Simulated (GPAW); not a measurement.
**A GW run on KBr (Pm-3m) in GPAW, with inputs changed**

A base run on KBr (Pm-3m), then changed inputs.

Method: LDA and many-body steps on it, plane waves, in GPAW 26.7.0.

## 1. The starting structure

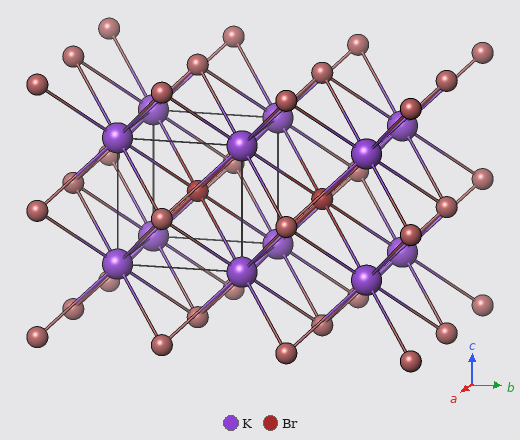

The cell as given, slightly off an axis (potassium purple, bromine red). 1×2×1 cells are drawn. Some periodic images of atoms are drawn too.

Structure file:

```
K Br
1.0
     4.04350    0.00000    0.00000
     0.00000    4.04350    0.00000
     0.00000    0.00000    4.04350
K Br
1 1
Direct
  0.00000 0.00000 0.00000
  0.50000 0.50000 0.50000
```

The cell and positions are those that the Materials Project relaxed with its own functionals (PBE, PBE+U or r2SCAN), kept fixed. This is not the form that KBr usually takes at ambient conditions.

## 2. Base

This step: GPAW 26.7.0; G0W0 on LDA, plane waves, PAW.

G0W0 replaces the xc potential by the self-energy, built once from these orbitals. Only a window of levels is corrected, while the sums run over the empty bands that the input names.

File run.py:

```python
import json
import numpy as np
from gpaw.mpi import world
from gpaw.response.g0w0 import G0W0

gw = G0W0('full.gpw',
    filename='gw',
    kpts=[0, 7],
    bands=(6, 10),
    ecut=60,
    nbands=69,
    integrate_gamma='WS',
    ppa=True)
gw.calculate()
res = {mode: {k: v for k, v in r.items() if k != 'sigma_eskwn'}
       for mode, r in gw.all_results.items()}

if world.rank == 0:
    with open('result.json', 'w') as f:
        json.dump(res, f, default=lambda x: x.tolist())
```

Run with:

```
> mpirun -n 4 gpaw python run.py
```

Numbers of over 12 decimals in the logs are rounded to 6 here.

Output:

```text
Using integrator: PointIntegrator
FrequencyGridDescriptor(from 0.000+0.000j to 0.000+27.211j eV, 2 points)
Nonperiodic BCs:  [False False False]
Using integrator: PointIntegrator
FrequencyGridDescriptor(from 0.000+0.000j to 0.000+27.211j eV, 2 points)
Nonperiodic BCs:  [False False False]
  ___  _ _ _
 |   || | | |
 | | || | | |
 |__ ||_____|
 |___|

BZ k-points: Symmetries present (total): 48

  [... matrices ...]
64 k-points: 4 x 4 x 4 Monkhorst-Pack grid + [1/8,1/8,1/8]
10 k-points in the irreducible part of the Brillouin zone
       k-points in crystal coordinates                weights
   0:     0.00000000    0.00000000    0.00000000          1/64
   1:     0.25000000    0.00000000    0.00000000          6/64
   2:     0.25000000    0.25000000    0.00000000         12/64
   3:     0.25000000    0.25000000    0.25000000          8/64
   4:     0.50000000    0.00000000    0.00000000          3/64
   5:     0.50000000    0.25000000    0.00000000         12/64
   6:     0.50000000    0.25000000    0.25000000         12/64
   7:     0.50000000    0.50000000    0.00000000          3/64
   8:     0.50000000    0.50000000    0.25000000          6/64
   9:     0.50000000    0.50000000    0.50000000          1/64

Distributing spins, k-points and bands (1 x 2 x 4) over 4 processes
Number of blocks: 1

Quasi particle states:
k-points (IBZ indices): [0, 7]
Band range: (6, 10)
  [... matrices ...]
Computational parameters:
Plane wave cut-off: 60 eV
Number of bands: 69
Coulomb cutoff: None
Broadening: 0.1 eV

fxc modes: GW
Kernel: RPA
Using Godby-Needs plasmon-pole approximation:
  Fitting energy: i*E0, E0 = 1.000 Hartree
Summing all q:

Calculating screened Coulomb potential
No Coulomb truncation
FrequencyGridDescriptor(from 0.000+0.000j to 0.000+27.211j eV, 2 points)
Removing empty qpoint cache files...

Calculating chi0 body with:
    Ground state adapter containing:
    Number of spins: 1
    Number of kpoints: 64
    Number of irreducible kpoints: 10
    Number of completely occupied states: 8
    Number of partially occupied states: 8
    Occupied states memory: 0.9765625 M / cpu

    Linear response parametrization:
    q_c: [0.0, 0.0, 0.0]
    Number of frequency points: 2
    Planewave cutoff: 60.0
    Number of bands: 69
    Number of planewaves: 81
    Broadening (eta): 1e-06
    comm.size: 4
    kncomm.size: 4
    blockcomm.size: 1

    Memory estimate of potentially large arrays:
        chi0_wGG: 0.200226 M / cpu
Integrating chi0 body.

Symmetries of q_c:
    Direct symmetries (Uq -> q): 48
    Indirect symmetries (TUq -> q): 0
In total 48 allowed symmetries.

  [... matrices ...]
10 groups of equivalent kpoints. 84.375% reduction.

Integral kind: response function
Integrating chi0 head and wings.

Symmetries of q_c:
    Direct symmetries (Uq -> q): 48
    Indirect symmetries (TUq -> q): 0
In total 48 allowed symmetries.

  [... matrices ...]
10 groups of equivalent kpoints. 84.375% reduction.

Integral kind: response function wings

Calculating chi0 body with:
    Ground state adapter containing:
    Number of spins: 1
    Number of kpoints: 64
    Number of irreducible kpoints: 10
    Number of completely occupied states: 8
    Number of partially occupied states: 8
    Occupied states memory: 0.9765625 M / cpu

    Linear response parametrization:
[... the further q-points ...]

Results:
f:      Occupation numbers
eps:     KS-eigenvalues [eV]
vxc:     KS vxc [eV]
exx:     Exact exchange [eV]
sigma:   Self-energies [eV]
dsigma:  Self-energy derivatives
Z:       Renormalization factors
qp:      QP-energies [eV]

k-point 0 (0): (0.000, 0.000, 0.000)                GW
band       f     eps     vxc     exx   sigma  dsigma       Z      qp
                                                                   GW
   6   1.000   0.362 -15.832 -19.366   2.154  -0.222   0.818  -0.766
   7   1.000   0.362 -15.832 -19.366   2.154  -0.222   0.818  -0.766
   8   0.000   4.110  -9.417  -5.070  -2.993  -0.160   0.862   5.277
   9   0.000   6.223  -8.797  -3.883  -3.063  -0.161   0.861   7.817

k-point 1 (7): (0.500, 0.500, 0.000)                GW
band       f     eps     vxc     exx   sigma  dsigma       Z      qp
                                                                   GW
   6   1.000  -0.791 -14.390 -18.337   2.285  -0.227   0.815  -2.146
   7   1.000   0.631 -16.205 -19.663   2.141  -0.221   0.819  -0.447
   8   0.000   5.545  -8.463  -3.866  -3.062  -0.159   0.863   6.869
   9   0.000   6.868 -10.029  -4.860  -3.113  -0.157   0.864   8.645
```

Elapsed: 9.4 s, on 4 MPI ranks of Arm Neoverse V2, shared host; peak memory 0.98 GiB.

This step gave:

```
G0W0 gap on the points computed              : 5.724 eV
least direct G0W0 gap on the computed points : 6.044 eV
Z at the valence top                         : 0.8191
Z at the conduction bottom                   : 0.8622
starting gap on the mesh                     : 3.479 eV
k of the valence top                         : 0.5, 0.5, 0
k of the conduction bottom                   : 0, 0, 0
```

The gap on the mesh goes from 3.48 eV to 5.72 eV, a correction of +2.25 eV.

## 3. Unknown kernel

This step: G0W0 with a vertex from the B3LYP kernel on LDA, plane waves, PAW.

Edit run.py of step 2 so:

```diff
@@ -9,6 +9,7 @@
     bands=(6, 10),
-    ecut=60,
-    nbands=69,
+    ecut=80,
+    nbands=107,
     integrate_gamma='WS',
-    ppa=True)
+    ppa=True,
+    xc='B3LYP')
 gw.calculate()
```

Run with:

```
> mpirun -n 4 gpaw python run.py
```

Output:

```text
Using integrator: PointIntegrator
FrequencyGridDescriptor(from 0.000+0.000j to 0.000+27.211j eV, 2 points)
Nonperiodic BCs:  [False False False]
Using integrator: PointIntegrator
FrequencyGridDescriptor(from 0.000+0.000j to 0.000+27.211j eV, 2 points)
Nonperiodic BCs:  [False False False]

--- the script ended with ---
AttributeError: 'XCFlags' object has no attribute 'xc'
```

Elapsed: 12 s, on 4 MPI ranks; peak memory 0.54 GiB.

The run stopped with an error after 12 s.

The program's words: AttributeError: 'XCFlags' object has no attribute 'xc'

The fault put into this input: unknown kernel.

## 4. Side by side

Times are wall times on 4 MPI ranks of Arm Neoverse V2, shared host, good to a factor of about two.

```tsv
run	mesh	bands	screening cutoff (eV)	DFT gap (eV)	gap on the mesh (eV)	direct (eV)	time
base	4×4×4	69	60	3.479	5.724	6.044	9.4 s
```

## 5. Outcome

```json
{
 "base": "5.724 eV",
 "known limits": "not at the basis limit; no spin-orbit coupling; coarse k mesh"
}
```

In words: Bands and cutoff are finite, so the gap is not at the basis limit. The miss can reach some tenths of an eV and take either sign; the mesh is an error of its own. These stock PAW sets were not made for GW; the filled d or f shell of Br lies in the frozen core, which bears on start and correction. In the G0W0 run levels were corrected at 2 k points alone, so a gap called «on the mesh» is the least over those, and an edge elsewhere would be missed. The 4×4×4 mesh is coarse for this cell, which bears on the long-range parts of exchange and screening. The many-body steps are scalar-relativistic: spin-orbit coupling is not in them.

[Paths, hosts, dates, memory and timing lines, banners, echoed tables and standing remarks are left out of the program output.]

[Logs are printed without paths, hosts, clocks, repeated set-up lines and the standing remarks that a program may print on its own settings, such as how far it seeks lower states.]

[Runs of the session that timed out or met a known fault of the program may be left out.]

[Hosts, paths, dates, database ids (printed as entryN), source tags and the programs' standing remarks are cut or masked in the printed files.]
